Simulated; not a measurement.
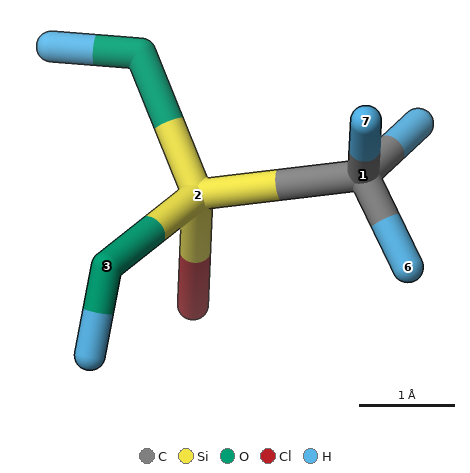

The starting structure (stick view, seen at a tilt; atoms are numbered from 1 in the order of the input).

Molecular dynamics, with input and output: CH5ClO2Si (part 1 of 3)

System: CH5ClO2Si.
Method: RKS r2SCAN-d3bj/def2-SVP.

The geometry comes from this level: PBE0-D4/def2-TZVP. Figures and captions count atoms from 1; the log counts them from 0 in places.

Output:
```
Warning: the engine holds no damping parameters fitted to this dispersion correction and functional, so the run takes those fitted to r2scan beside the three-body term, which d3bj leaves out (hamiltonian.dispersion, under Limitations)
Functional definition: r2SCAN
  name "r2SCAN"
  cite "Furness, Kaplan, Ning, Perdew & Sun, J. Phys. Chem. Lett. 11, 8208 (2020) doi:10.1021/acs.jpclett.0c02405"
  cite "Furness, Kaplan, Ning, Perdew & Sun, J. Phys. Chem. Lett. 11, 9248 (2020) doi:10.1021/acs.jpclett.0c03077"
  parent r2scan
  parameter k0 = 0.174
  parameter k1 = 0.065
  parameter a1 = 4.9479
  exchange = r2scan_x(k0 = k0, k1 = k1, a1 = a1)
  correlation = r2scan_c
1125 factors; their error is unknown
mean field evaluation 1: about -25590.5586 eV, gradient 8.0e1 eV
mean field evaluation 2: about -25571.8663 eV, gradient 1.2e2 eV
mean field evaluation 4: about -25602.8005 eV, gradient 5.0e0 eV
mean field evaluation 8: about -25602.8613 eV, gradient 8.8e-2 eV
mean field evaluation 16: about -25602.7993 eV, gradient 5.0e-5 eV
mean field -25602.79932715 eV, -940.8855210719 hartree, gradient 5.0e-5 eV, S^2 0.000000; 0 other end points of the search recorded, 0 dependent functions left out
the calculation of the forces begins
reference -25602.79933585 eV, -940.8855213917 hartree; 29, 29 occupied and 74, 74 virtual orbitals, 1125 factors
md step     0: t =     0.00 fs  T =   450.0 K  F+E_penalty+E_count = -25602.86312139 eV  E_kin = 0.581670 eV  (27 SCF iters)
these checks for a lower state are left out or cut short: starts, cluster_reference, orbital_swaps, neighbouring_geometries, increment
1125 factors; their error is unknown
mean field -25602.73626437 eV, -940.8832035578 hartree, gradient 2.0e-5 eV, S^2 0.000000; 0 other end points of the search recorded, 0 dependent functions left out
the calculation of the forces begins
reference -25602.73627311 eV, -940.8832038788 hartree; 29, 29 occupied and 74, 74 virtual orbitals, 1125 factors
md step     1: t =     1.00 fs  T =   398.1 K  F+E_penalty+E_count = -25602.80007955 eV  E_kin = 0.514584 eV  (30 SCF iters)
[... from here on the SCF iterations and repeated set-up lines of each step are left out, up to the last step ...]
md step     2: t =     2.00 fs  T =   299.3 K  F+E_penalty+E_count = -25602.67205228 eV  E_kin = 0.386905 eV  (30 SCF iters)
md step     3: t =     3.00 fs  T =   248.5 K  F+E_penalty+E_count = -25602.59703855 eV  E_kin = 0.321197 eV  (30 SCF iters)
md step     4: t =     4.00 fs  T =   286.7 K  F+E_penalty+E_count = -25602.61755871 eV  E_kin = 0.370560 eV  (30 SCF iters)
md step     5: t =     5.00 fs  T =   324.3 K  F+E_penalty+E_count = -25602.67838464 eV  E_kin = 0.419230 eV  (30 SCF iters)
md step     6: t =     6.00 fs  T =   361.7 K  F+E_penalty+E_count = -25602.67050806 eV  E_kin = 0.467506 eV  (30 SCF iters)
md step     7: t =     7.00 fs  T =   254.1 K  F+E_penalty+E_count = -25602.53680168 eV  E_kin = 0.328423 eV  (30 SCF iters)
md step     8: t =     8.00 fs  T =   211.3 K  F+E_penalty+E_count = -25602.44369635 eV  E_kin = 0.273111 eV  (30 SCF iters)
md step     9: t =     9.00 fs  T =   290.1 K  F+E_penalty+E_count = -25602.53420504 eV  E_kin = 0.374957 eV  (30 SCF iters)
md step    10: t =    10.00 fs  T =   337.4 K  F+E_penalty+E_count = -25602.63526614 eV  E_kin = 0.436132 eV  (30 SCF iters)
md step    11: t =    11.00 fs  T =   298.6 K  F+E_penalty+E_count = -25602.61371138 eV  E_kin = 0.386020 eV  (31 SCF iters)
md step    12: t =    12.00 fs  T =   267.8 K  F+E_penalty+E_count = -25602.55694652 eV  E_kin = 0.346212 eV  (30 SCF iters)
md step    13: t =    13.00 fs  T =   273.0 K  F+E_penalty+E_count = -25602.57477057 eV  E_kin = 0.352922 eV  (31 SCF iters)
md step    14: t =    14.00 fs  T =   295.3 K  F+E_penalty+E_count = -25602.63621476 eV  E_kin = 0.381674 eV  (30 SCF iters)
md step    15: t =    15.00 fs  T =   305.3 K  F+E_penalty+E_count = -25602.65480448 eV  E_kin = 0.394686 eV  (30 SCF iters)
md step    16: t =    16.00 fs  T =   366.3 K  F+E_penalty+E_count = -25602.68069927 eV  E_kin = 0.473540 eV  (30 SCF iters)
md step    17: t =    17.00 fs  T =   360.6 K  F+E_penalty+E_count = -25602.69589405 eV  E_kin = 0.466135 eV  (30 SCF iters)
md step    18: t =    18.00 fs  T =   344.7 K  F+E_penalty+E_count = -25602.63678411 eV  E_kin = 0.445602 eV  (30 SCF iters)
md step    19: t =    19.00 fs  T =   280.4 K  F+E_penalty+E_count = -25602.58083238 eV  E_kin = 0.362431 eV  (31 SCF iters)
md step    20: t =    20.00 fs  T =   314.9 K  F+E_penalty+E_count = -25602.62529144 eV  E_kin = 0.406992 eV  (30 SCF iters)
md step    21: t =    21.00 fs  T =   348.7 K  F+E_penalty+E_count = -25602.67551133 eV  E_kin = 0.450785 eV  (31 SCF iters)
md step    22: t =    22.00 fs  T =   336.8 K  F+E_penalty+E_count = -25602.63312075 eV  E_kin = 0.435362 eV  (30 SCF iters)
md step    23: t =    23.00 fs  T =   234.4 K  F+E_penalty+E_count = -25602.54097576 eV  E_kin = 0.302985 eV  (30 SCF iters)
md step    24: t =    24.00 fs  T =   213.6 K  F+E_penalty+E_count = -25602.51525361 eV  E_kin = 0.276136 eV  (31 SCF iters)
md step    25: t =    25.00 fs  T =   259.3 K  F+E_penalty+E_count = -25602.56672805 eV  E_kin = 0.335153 eV  (31 SCF iters)
md step    26: t =    26.00 fs  T =   294.0 K  F+E_penalty+E_count = -25602.60898169 eV  E_kin = 0.380048 eV  (31 SCF iters)
md step    27: t =    27.00 fs  T =   298.7 K  F+E_penalty+E_count = -25602.59260833 eV  E_kin = 0.386064 eV  (31 SCF iters)
md step    28: t =    28.00 fs  T =   263.7 K  F+E_penalty+E_count = -25602.51434355 eV  E_kin = 0.340877 eV  (31 SCF iters)
md step    29: t =    29.00 fs  T =   249.8 K  F+E_penalty+E_count = -25602.47578046 eV  E_kin = 0.322867 eV  (31 SCF iters)
md step    30: t =    30.00 fs  T =   292.8 K  F+E_penalty+E_count = -25602.56971875 eV  E_kin = 0.378495 eV  (31 SCF iters)
md step    31: t =    31.00 fs  T =   378.9 K  F+E_penalty+E_count = -25602.66639297 eV  E_kin = 0.489791 eV  (31 SCF iters)
md step    32: t =    32.00 fs  T =   392.9 K  F+E_penalty+E_count = -25602.63594113 eV  E_kin = 0.507805 eV  (31 SCF iters)
md step    33: t =    33.00 fs  T =   376.1 K  F+E_penalty+E_count = -25602.55006938 eV  E_kin = 0.486192 eV  (30 SCF iters)
md step    34: t =    34.00 fs  T =   314.1 K  F+E_penalty+E_count = -25602.48810052 eV  E_kin = 0.406060 eV  (30 SCF iters)
md step    35: t =    35.00 fs  T =   318.1 K  F+E_penalty+E_count = -25602.50622762 eV  E_kin = 0.411114 eV  (30 SCF iters)
md step    36: t =    36.00 fs  T =   363.4 K  F+E_penalty+E_count = -25602.57285617 eV  E_kin = 0.469669 eV  (30 SCF iters)
md step    37: t =    37.00 fs  T =   393.7 K  F+E_penalty+E_count = -25602.62564933 eV  E_kin = 0.508857 eV  (31 SCF iters)
md step    38: t =    38.00 fs  T =   351.8 K  F+E_penalty+E_count = -25602.60127766 eV  E_kin = 0.454729 eV  (29 SCF iters)
md step    39: t =    39.00 fs  T =   279.4 K  F+E_penalty+E_count = -25602.51703380 eV  E_kin = 0.361150 eV  (31 SCF iters)
md step    40: t =    40.00 fs  T =   262.3 K  F+E_penalty+E_count = -25602.50180324 eV  E_kin = 0.339058 eV  (31 SCF iters)
md step    41: t =    41.00 fs  T =   343.7 K  F+E_penalty+E_count = -25602.60270820 eV  E_kin = 0.444221 eV  (29 SCF iters)
md step    42: t =    42.00 fs  T =   385.0 K  F+E_penalty+E_count = -25602.65653066 eV  E_kin = 0.497648 eV  (29 SCF iters)
md step    43: t =    43.00 fs  T =   323.2 K  F+E_penalty+E_count = -25602.59409748 eV  E_kin = 0.417780 eV  (29 SCF iters)
md step    44: t =    44.00 fs  T =   294.0 K  F+E_penalty+E_count = -25602.53695960 eV  E_kin = 0.380067 eV  (30 SCF iters)
md step    45: t =    45.00 fs  T =   310.0 K  F+E_penalty+E_count = -25602.57649356 eV  E_kin = 0.400648 eV  (30 SCF iters)
md step    46: t =    46.00 fs  T =   378.3 K  F+E_penalty+E_count = -25602.66171489 eV  E_kin = 0.488963 eV  (30 SCF iters)
md step    47: t =    47.00 fs  T =   393.9 K  F+E_penalty+E_count = -25602.71453049 eV  E_kin = 0.509129 eV  (30 SCF iters)
md step    48: t =    48.00 fs  T =   385.4 K  F+E_penalty+E_count = -25602.72050803 eV  E_kin = 0.498210 eV  (30 SCF iters)
md step    49: t =    49.00 fs  T =   351.0 K  F+E_penalty+E_count = -25602.70937782 eV  E_kin = 0.453721 eV  (30 SCF iters)
these checks for a lower state are left out or cut short: starts, cluster_reference, orbital_swaps, neighbouring_geometries, increment
1125 factors; their error is unknown
mean field -25602.63968442 eV, -940.8796543100 hartree, gradient 2.2e-5 eV, S^2 0.000000; 0 other end points of the search recorded, 0 dependent functions left out
the calculation of the forces begins
reference -25602.63969314 eV, -940.8796546305 hartree; 29, 29 occupied and 74, 74 virtual orbitals, 1125 factors
1125 factors; their error is unknown
mean field evaluation 416: about -25602.6987 eV, gradient 1.7e-1 eV
mean field -25602.63968442 eV, -940.8796543100 hartree, gradient 2.2e-5 eV, S^2 0.000000; 1 other end points of the search recorded, 0 dependent functions left out
the calculation of the forces begins
reference -25602.63969314 eV, -940.8796546305 hartree; 29, 29 occupied and 74, 74 virtual orbitals, 1125 factors
md step    50: t =    50.00 fs  T =   358.5 K  F+E_penalty+E_count = -25602.70328255 eV  E_kin = 0.463418 eV  (30 SCF iters)
```

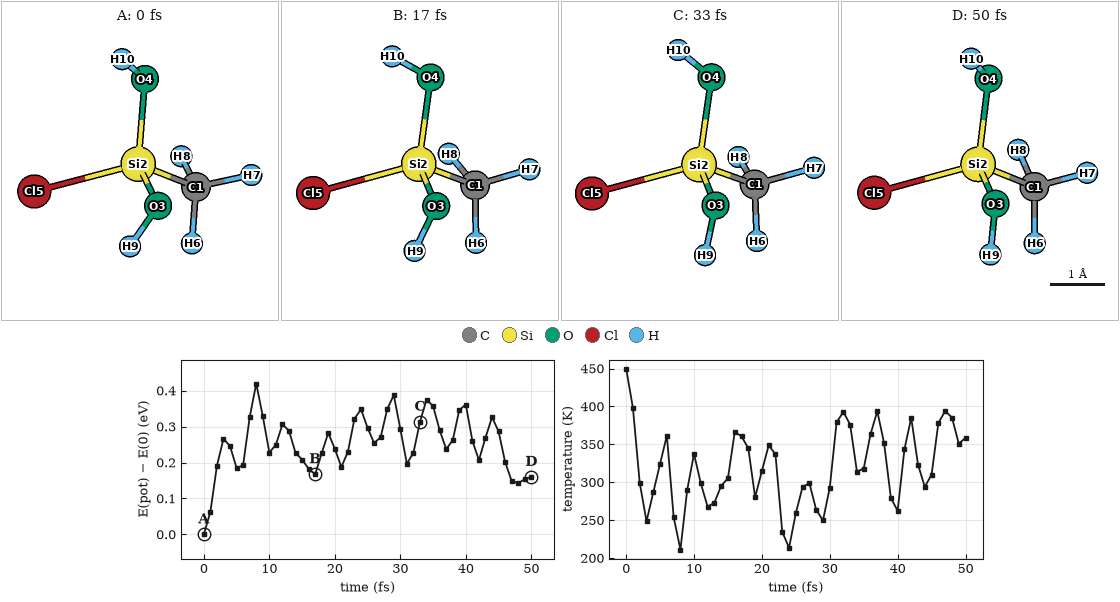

Frames of the molecular dynamics (ball-and-stick, seen at a tilt) above the curves, on which the letters mark them. The trajectory kept here has 51 frames over 50 fs. The temperature starts at 450 K, ranges from 211 to 450 K and averages 331 K over the second half. The potential energy ends 0.160 eV above its first value. After an unweighted best fit of the last frame on the first, the root-mean-square displacement is 0.13 Å, and H9 has moved furthest (0.28 Å).

```
Total energy: -25602.70329128 eV, -940.8819918188 hartree
Atom 0 at    -0.496922    -1.216677     0.262775 Å, force    -2.056634     0.212238    -1.379306 eV/Å
Atom 1 at     0.181105     0.460786    -0.077398 Å, force     0.593982     0.464296     0.250679 eV/Å
Atom 2 at     1.153377     1.177769     1.086017 Å, force    -0.265361    -0.532251    -0.358513 eV/Å
Atom 3 at     1.141153     0.330110    -1.412707 Å, force    -0.815528    -0.794136     0.229273 eV/Å
Atom 4 at    -1.415365     1.763068    -0.324474 Å, force    -0.167911     0.095957    -0.167728 eV/Å
Atom 5 at    -1.165028    -1.327596     1.144711 Å, force     0.102306     0.242123    -0.452787 eV/Å
Atom 6 at     0.307150    -1.882276     0.393443 Å, force     1.536215    -1.234158     0.284694 eV/Å
Atom 7 at    -1.038499    -1.588183    -0.698968 Å, force     0.596937     0.632014     1.520274 eV/Å
Atom 8 at     0.708016     1.333785     1.923622 Å, force    -0.024705     0.157607     0.212695 eV/Å
Atom 9 at     1.714969     1.046651    -1.646765 Å, force     0.500700     0.756311    -0.139280 eV/Å
Dipole moment:     0.084910    -0.139459     0.259367 e Å
```

Trajectory as extended XYZ (Å, eV, eV/Å), 51 frames, from step=0 to step=50:
```
10
Properties=species:S:1:pos:R:3:forces:R:3 step=0 time_fs=0.0 energy=-25602.86312 temperature=450.0
C    -0.6827   -1.2412    0.0446    0.0956   0.2306  -0.0172
Si    0.1392    0.3993   -0.0868   -0.4452  -0.3106   0.0275
O     1.0634    0.7858    1.2069    0.4861   0.0064   0.3617
O     1.0738    0.3715   -1.4186    0.2260  -0.2565  -0.5415
Cl   -1.2998    1.8811   -0.2386   -0.2827   0.2637  -0.0231
H    -1.3611   -1.2675    0.8994   -0.1999  -0.0310   0.2338
H     0.0692   -2.0233    0.1731    0.1974  -0.2287   0.0339
H    -1.2560   -1.4562   -0.8590   -0.1677  -0.0811  -0.2511
H     0.6868    1.3785    1.8584   -0.0900   0.1809   0.2239
H     1.6504    1.1209   -1.5766    0.1805   0.2263  -0.0479
10
Properties=species:S:1:pos:R:3:forces:R:3 step=1 time_fs=1.0 energy=-25602.80008 temperature=398.1
C    -0.6841   -1.2333    0.0496    1.7048  -0.8655  -0.0460
Si    0.1421    0.3977   -0.0904   -0.6044  -0.1482   0.4897
O     1.0665    0.7930    1.2050    0.4889  -0.0937   0.1631
O     1.0711    0.3629   -1.4114    1.1326   0.6702  -1.1248
Cl   -1.3034    1.8807   -0.2379   -0.2303   0.2232  -0.0318
H    -1.3573   -1.2725    0.8909   -0.4401  -0.1171   0.6075
H     0.1124   -2.0507    0.1457   -0.9071   0.9056   0.0369
H    -1.2304   -1.4449   -0.8559   -0.4948  -0.1555  -0.6382
H     0.6669    1.3695    1.8527   -0.1487   0.2916   0.3710
H     1.6376    1.1440   -1.5936   -0.5010  -0.7104   0.1726
10
Properties=species:S:1:pos:R:3:forces:R:3 step=2 time_fs=2.0 energy=-25602.67205 temperature=299.3
C    -0.6839   -1.2262    0.0546    2.5482  -1.5742  -0.1899
Si    0.1443    0.3960   -0.0935   -0.7468   0.0228   0.9170
O     1.0691    0.7997    1.2031    0.3385   0.0383   0.2384
O     1.0689    0.3550   -1.4050    1.7424   1.3069  -1.6454
Cl   -1.3075    1.8804   -0.2374   -0.1778   0.1791  -0.0415
H    -1.3559   -1.2777    0.8890   -0.5301  -0.1842   0.7692
H     0.1477   -2.0717    0.1209   -1.5750   1.5762   0.1267
H    -1.2117   -1.4362   -0.8567   -0.6493  -0.1774  -0.7786
H     0.6451    1.3658    1.8504   -0.0483   0.1676   0.2489
H     1.6209    1.1629   -1.6106   -0.9018  -1.3550   0.3552
10
Properties=species:S:1:pos:R:3:forces:R:3 step=3 time_fs=3.0 energy=-25602.59704 temperature=248.5
C    -0.6816   -1.2208    0.0593    2.5486  -1.9676  -0.2562
Si    0.1467    0.3947   -0.0960   -0.9026   0.1699   1.2876
O     1.0719    0.8070    1.2009    0.0906   0.2962   0.4810
O     1.0674    0.3478   -1.3996    1.9977   1.5311  -2.0177
Cl   -1.3117    1.8800   -0.2372   -0.1223   0.1316  -0.0520
H    -1.3591   -1.2847    0.8965   -0.3527  -0.1995   0.5670
H     0.1647   -2.0809    0.0986   -1.8117   1.8273   0.2459
H    -1.2004   -1.4301   -0.8615   -0.6462  -0.1311  -0.6529
H     0.6236    1.3677    1.8492    0.1633  -0.0844  -0.0301
H     1.5968    1.1726   -1.6248   -0.9648  -1.5734   0.4275
10
Properties=species:S:1:pos:R:3:forces:R:3 step=4 time_fs=4.0 energy=-25602.61756 temperature=286.7
C    -0.6772   -1.2178    0.0642    1.8823  -2.0766  -0.3647
Si    0.1497    0.3935   -0.0986   -1.0966   0.2898   1.6467
O     1.0742    0.8156    1.1991   -0.1349   0.4996   0.6661
O     1.0669    0.3417   -1.3952    1.9121   1.2522  -2.1965
Cl   -1.3159    1.8793   -0.2373   -0.0615   0.0817  -0.0651
H    -1.3671   -1.2936    0.9099    0.0113  -0.1711   0.1191
H     0.1610   -2.0729    0.0751   -1.6629   1.6951   0.3999
H    -1.1929   -1.4280   -0.8722   -0.5141  -0.0030  -0.2691
H     0.6052    1.3727    1.8476    0.3553  -0.2940  -0.2698
H     1.5675    1.1687   -1.6339   -0.6909  -1.2736   0.3334
10
Properties=species:S:1:pos:R:3:forces:R:3 step=5 time_fs=5.0 energy=-25602.67838 temperature=324.3
C    -0.6714   -1.2164    0.0689    0.7460  -1.8149  -0.5339
Si    0.1520    0.3917   -0.1011   -1.2780   0.4196   1.9814
O     1.0758    0.8245    1.1980   -0.2760   0.5609   0.6859
O     1.0671    0.3367   -1.3913    1.4874   0.4093  -2.1295
Cl   -1.3204    1.8783   -0.2377    0.0012   0.0306  -0.0792
H    -1.3760   -1.3039    0.9243    0.3903  -0.1139  -0.3517
H     0.1392   -2.0463    0.0542   -1.0913   1.1224   0.5434
H    -1.1882   -1.4280   -0.8860   -0.3329   0.1597   0.2160
H     0.5899    1.3743    1.8456    0.4514  -0.3761  -0.3686
H     1.5329    1.1534   -1.6385   -0.0982  -0.3975   0.0361
10
Properties=species:S:1:pos:R:3:forces:R:3 step=6 time_fs=6.0 energy=-25602.67051 temperature=361.7
C    -0.6648   -1.2159    0.0735   -0.8057  -1.0191  -0.7249
Si    0.1537    0.3901   -0.1036   -1.4066   0.5366   2.2806
O     1.0771    0.8332    1.1976   -0.2080   0.3528   0.3688
O     1.0685    0.3316   -1.3885    0.7807  -0.9738  -1.7919
Cl   -1.3249    1.8773   -0.2383    0.0655  -0.0199  -0.0947
H    -1.3800   -1.3156    0.9375    0.6632  -0.0339  -0.7110
H     0.1049   -2.0087    0.0424   -0.0138   0.0238   0.5965
H    -1.1887   -1.4241   -0.9000   -0.1308   0.2959   0.7019
H     0.5808    1.3710    1.8383    0.3188  -0.1941  -0.1504
H     1.4939    1.1319   -1.6426    0.7366   1.0317  -0.4749
10
Properties=species:S:1:pos:R:3:forces:R:3 step=7 time_fs=7.0 energy=-25602.53680 temperature=254.1
C    -0.6585   -1.2162    0.0779   -2.4834   0.2755  -0.9291
Si    0.1551    0.3891   -0.1060   -1.4679   0.6270   2.5308
O     1.0787    0.8417    1.1979    0.0894  -0.1045  -0.2628
O     1.0704    0.3262   -1.3871    0.2083  -2.2280  -1.3961
Cl   -1.3293    1.8761   -0.2394    0.1250  -0.0652  -0.1091
H    -1.3746   -1.3270    0.9463    0.7306   0.0365  -0.8486
H     0.0712   -1.9716    0.0389    1.4347  -1.4703   0.5466
H    -1.1911   -1.4165   -0.9109    0.0371   0.3678   1.0818
H     0.5818    1.3657    1.8275   -0.0579   0.2312   0.3654
H     1.4576    1.1165   -1.6505    1.3841   2.3300  -0.9791
10
Properties=species:S:1:pos:R:3:forces:R:3 step=8 time_fs=8.0 energy=-25602.44370 temperature=211.3
C    -0.6541   -1.2162    0.0816   -3.4981   1.4051  -1.0969
Si    0.1557    0.3888   -0.1074   -1.4292   0.7179   2.6833
O     1.0807    0.8502    1.1979    0.3788  -0.5226  -0.8414
O     1.0724    0.3196   -1.3869    0.4185  -1.9126  -1.4817
Cl   -1.3336    1.8752   -0.2407    0.1705  -0.1029  -0.1206
H    -1.3592   -1.3361    0.9472    0.5454   0.0732  -0.7003
H     0.0510   -1.9483    0.0426    2.5856  -2.6494   0.4466
H    -1.1902   -1.4042   -0.9125    0.0750   0.3424   1.1895
H     0.5858    1.3615    1.8208   -0.4223   0.6175   0.8419
H     1.4344    1.1221   -1.6673    1.1758   2.0313  -0.9206
```

The run behind this (10 atoms in its input) took 35 s on 4 threads of AMD EPYC 9R45. Command: `dft run in.yaml --threads 4 --pin off --events-out ev --progress --plain --max-ram 10444MiB`. The host was shared, so the time is rough. The program was a development build.
